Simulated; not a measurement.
# SnO2 (P4_2/mnm): V_O, q = 0, part 2 of 2

One charge state (0) of a vacancy in SnO2 (P4_2/mnm), run in a cell of 36 host atoms with 1 O taken out.

Plane-wave PAW DFT, r2SCAN; relaxation and single points of a defect supercell.

So far: The structure; Geometry, r2SCAN.

### Step 3. Levels and charges at this geometry

Level of this step: plane-wave PAW DFT, r2SCAN; single point of a neutral defect supercell on the structure relaxed with r2SCAN; PAW set soft_1.

The relaxed structure is kept and the sampling changed to a 2×2×2 shifted mesh. This run also reports how far each state near the gap is spread.

The sampling is now a 2×2×2 shifted mesh.

q0.point/input.yaml reads:

```yaml
crystal:
  checkpoint: "../q0.relax.run"
  host: checkpoint
basis:
  ecutwfc: 500
  xc_grid: 2
hamiltonian:
  xc: r2scan
  pseudopotentials: { kind: paw, paw: { folder: soft_1 } }
kpoints:
  mp_grid: { grid: [2, 2, 2], shift: [0.5, 0.5, 0.5] }
scf:
  occupations: { method: fermi_dirac, width: 0.01 }
  max_iter: 100
output:
  forces: true
  eigenvalues: true
  charged_corrections:
    epsilon: [4.6, 4.6, 4.91]
    static_epsilon: [13.48, 13.48, 10.42]
    defect_position: [0.5, 0.694057, 0.5]
  eigenstates: { localisation: true }
  populations: true
  band_densities: [{ bands: [v1, v1] }, { bands: [c1, c1] }]
  write_density: true
  write_potential: true
  volumetric_format: npy
checkpoint:
  read: "../q0.relax.run"
  write: "../q0.point.run"
  compress: false
  write_wavefunctions: false
  write_every: 100000
```

On the command line:

```sh
> dft run input.yaml --threads 4 --pin off --max-ram 7536MiB --backend cpu --events-out ev --progress --plain --runs-dir out
```

Numbers of over 12 decimals in the logs are rounded to 6 here.

Output:

```text
[...]
crystal.checkpoint: the structure is that of <dir>, a `relax` run, at its step 5: its result, under r2scan at a charge of 0 e; 35 atoms read, 0 with a starting moment; crystal.structure_sha256 for this input is
[...]
Crystal: 35 atoms, lattice volume = 434.708 Å³
Basis set: ecut = 500 eV, 11099 PW (Γ), exchange–correlation on 100×100×144 points (8 copies of the dense FFT grid, shifted against one another)
Bands: 188, of which v1, the nominal top of the filled ones, is band 153 counted from 1 (152 counted from 0)
Symmetry: 1 space group operations
[...]
k-points: 4 of 8 (time reversal used)
[...]
Stability of the state it starts from, as read at its close in the unpolarized treatment: not read negative (Ritz values of 1 − χ₀K, real part plus size of imaginary part, from 1.0 to 1.2, by its mixing steps under no symmetry)
[...]
SCF iter   6: F=-85544.806742 eV  HF=-85544.806742 eV  |F-HF|=1.40e-9  |Δ(HF+E_count)|=   6.89e-8  Δρ=2.69e-6  dr2=2.29e-8  dr2_τ=2.00e-9  ethr=3.27e-11  ⟨swp⟩=8.0  Hψ=5093  notcnv=0
SCF 1 converged in 6 iterations: F = -85544.806742 eV  dr2 = 2.29e-8
[...]
SCF converged after 6 iterations
Free energy (F): -85544.806742 eV
[...]
Internal energy: -85544.806742 eV  (E = F + TS)
E sigma→0 (E₀):  -85544.806742 eV
Fermi energy:    11.060032 eV
[...]
--- Forces (eV/Å), atoms counted from 1 ---
  atom   1  Sn    -0.00729066    -0.00939147     0.01133404
  atom   2  Sn    -0.00606025    -0.00387852     0.01169639
  [... 11 atoms left out ...]
  atom  14  Sn     0.01154810    -0.00611204    -0.00219053
  [... 1 atom left out ...]
  atom  16  Sn     0.00348067     0.02964914     0.00424063
  [... 1 atom left out ...]
  atom  18  O     -0.01845913    -0.03719647    -0.00159831
  [... 1 atom left out ...]
  atom  20  O     -0.01156573     0.01370803    -0.00837495
  atom  21  O      0.02779657     0.00885742    -0.02562172
  [... 1 atom left out ...]
  atom  23  O      0.00705727     0.01824638    -0.00158967
  [... 3 atoms left out ...]
  atom  27  Sn    -0.00733017     0.00067772    -0.00954910
  [... 4 atoms left out ...]
  atom  32  O     -0.00074086     0.00542169     0.03221836
  [... 1 atom left out ...]
  atom  34  O     -0.00470126    -0.01043046     0.00257680
  atom  35  O      0.02256316    -0.00372164    -0.00716959
  max |Σ_I F_I| component: 6.24e-3 eV/Å
--- Band table (eV) ---
[...]
[... further k-points left out ...]
--- Löwdin populations: 35 sites ---
  site symbol       q [e]
     0     Sn     12.1518
     1     Sn     12.1507
  [... 11 atoms left out ...]
    13     Sn     12.4074
  [... 1 atom left out ...]
    15     Sn     12.4505
  [... 1 atom left out ...]
    17      O      6.8579
  [... 1 atom left out ...]
    19      O      6.8546
    20      O      6.8578
  [... 1 atom left out ...]
    22      O      6.8543
  [... 3 atoms left out ...]
    26     Sn     12.4573
  [... 4 atoms left out ...]
    31      O      6.8543
  [... 1 atom left out ...]
    33      O      6.8578
    34      O      6.8545
  spilling = 0.005069 (of n_electrons = 306.000000)
--- Band densities, each state counted as filled ---
  window                                       electrons  max residual (eV)  cut levels
  bands: [v1, v1]                               2.000000             1.7e-9           0
  bands: [c1, c1]                               2.000000             1.3e-4           0
```

Run time: 25 s. Hardware: 4 threads of Arm Neoverse V2, shared host; peak memory 2.1 GiB.

Under r2SCAN at a 2×2×2 shifted mesh the largest force component on this structure is 0.04 eV/Å.

States next to the filling edge at the first k-point, on the run's own zero (eigenstates.tsv). The participation number counts the atoms that a state is spread over, of 35; bands count from 0.

| spin | band | energy (eV) | occupation | participation | largest share on | share |
| --- | --- | --- | --- | --- | --- | --- |
| both | 147 | 8.053 | 2.00 | 14.1 | O5 | 0.14 |
| both | 148 | 8.059 | 2.00 | 19.0 | O11 | 0.09 |
| both | 149 | 8.068 | 2.00 | 18.7 | O18 | 0.10 |
| both | 150 | 8.235 | 2.00 | 20.4 | O34 | 0.08 |
| both | 151 | 8.446 | 2.00 | 22.0 | O8 | 0.06 |
| both | 152 | 9.937 | 2.00 | 12.2 | Sn27 | 0.15 |
| both | 153 | 12.185 | 0.00 | 22.0 | Sn16 | 0.12 |
| both | 154 | 12.590 | 0.00 | 10.7 | Sn27 | 0.23 |
| both | 155 | 13.166 | 0.00 | 19.9 | Sn16 | 0.14 |
| both | 156 | 14.013 | 0.00 | 29.0 | Sn13 | 0.07 |
| both | 157 | 14.365 | 0.00 | 27.9 | Sn1 | 0.07 |

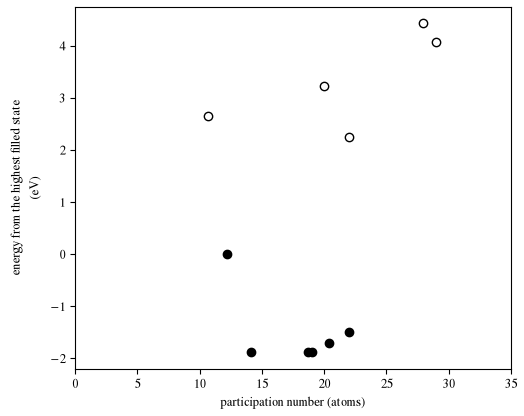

States next to the filling edge at the first k-point: energy against spread. Filled marks are occupied, open marks empty.

Under r2SCAN at the first k-point of a 2×2×2 shifted mesh, the highest filled state is spread over 12 of 35 atoms, and the lowest empty one, 2.25 eV above it, is spread over 22 of 35 atoms.

Löwdin populations of the atoms near the centre, and their excess over far atoms of the same element, which can also hold differences between inequivalent host sites (the log counts sites from 0):

| atom | distance from the centre (Å) | electrons | excess |
| --- | --- | --- | --- |
| Sn27 | 2.00 | 12.457 | 0.306 |
| Sn14 | 2.00 | 12.407 | 0.256 |
| Sn16 | 2.01 | 12.450 | 0.299 |
| O18 | 2.66 | 6.858 | -0.005 |
| O23 | 2.88 | 6.854 | -0.008 |
| O20 | 2.88 | 6.855 | -0.008 |
| O32 | 2.88 | 6.854 | -0.008 |
| O35 | 2.88 | 6.854 | -0.008 |

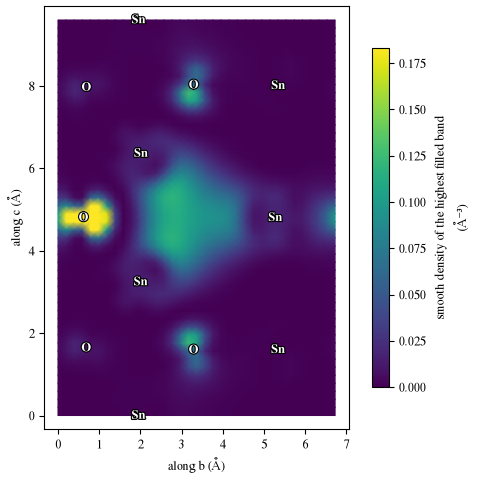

Smooth density of the highest filled band in the bc plane at fractional x = 0.500, through the centre, with atoms of Sn and O within 0.45 Å of it.

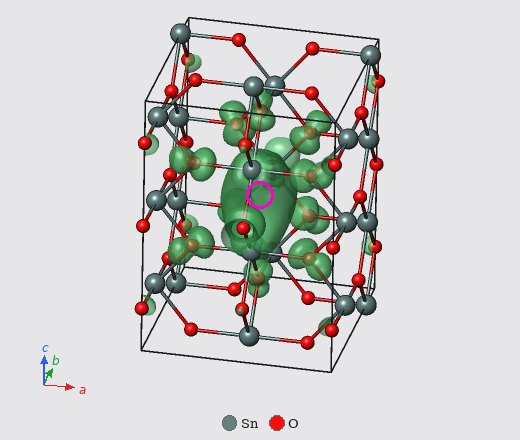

Surface of smooth density of the highest filled band = 0.016 Å⁻³, which holds about 70 % of the integral of its size. A ring marks the centre wherever it is empty.

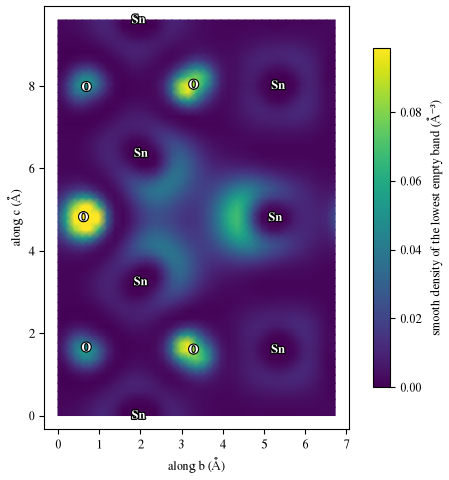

Smooth density of the lowest empty band in the bc plane at fractional x = 0.500, through the centre, with atoms of Sn and O within 0.45 Å of it.

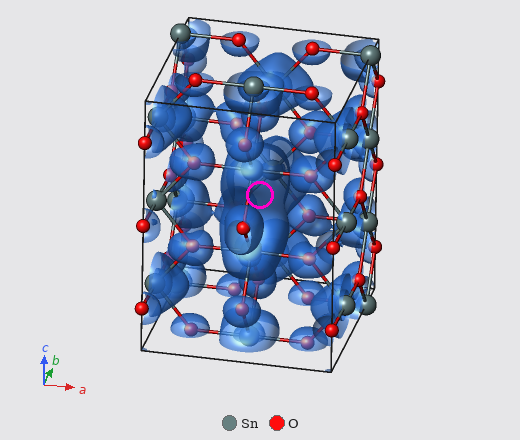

Surface of smooth density of the lowest empty band = 0.0059 Å⁻³, which holds about 70 % of the integral of its size. A ring marks the centre wherever it is empty.

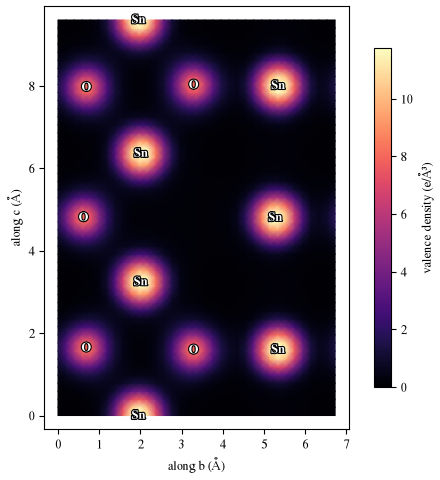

Valence density in the bc plane at fractional x = 0.500, through the centre, with atoms of Sn and O within 0.45 Å of it. It is the smooth field of the valence electrons, not physical close to the nuclei.

From the caveats of place-levels on the r2SCAN run of this state at a 2×2×2 shifted mesh, each cut to its opening words:

- charge 0: its displacements don't fall off away from the defect: farther atoms stand 0.023 Å off the host's places

### Step 4. Summary of results

| Quantity | Value |
| --- | --- |
| charge | 0 |
| total moment | none, the run has no spin polarisation |
| energy gained in the first finished relaxation of this state as set up | 0.71 eV, from the randomly displaced start |
| largest displacement from the ideal sites | 0.07 Å |
| atoms nearest to the centre | Sn 2.00, Sn 2.00, Sn 2.01, O 2.66, O 2.88, O 2.88, O 2.88, O 2.88, O 2.90, O 2.90, O 2.91, O 2.91 Å |
| highest filled state at the first k-point | spread over 12 of 35 atoms |
| lowest empty state at the first k-point | 2.25 eV above it, spread over 22 of 35 atoms |

In words: At charge 0 the cell relaxes by 0.71 eV from its start (a figure that depends in part on that start) in its first finished relaxation; after the last one (r2SCAN) atoms stand up to 0.07 Å from the ideal sites; at the first k-point the highest filled state is spread over 12 of 35 atoms and the lowest empty one lies 2.25 eV above it. place-levels (r2SCAN) holds charge 0 at 0 μB, and puts (+1/0) at 1.43 eV and (0/−1) at 2.02 eV (with band filling) above the valence top, with a gap of 1.80 eV. The energy fell by 0.711 eV from the randomly displaced start; against the sites as typed, Sn27 ends farthest off, by 0.07 Å, once the mean shift is taken out. Limits: the images are only 6.7 Å apart; r2SCAN makes the gap too small and tends to spread out bound carriers; spin–orbit coupling, which can matter with heavy atoms, is left out.

[Logs are printed without paths, hosts, clocks, repeated set-up lines and the standing remarks that a program may print on its own settings, such as how far it seeks lower states.]

[Hosts, paths, dates, database ids (printed as entryN), source tags and the programs' standing remarks are cut or masked in the printed files.]

[A defect's name tells the site on which it was built; relaxed atoms can leave that site.]

[For some hosts the program warned that the k-mesh of the response run may be too coarse for force constants and the static dielectric constant; such warnings are not shown here.]
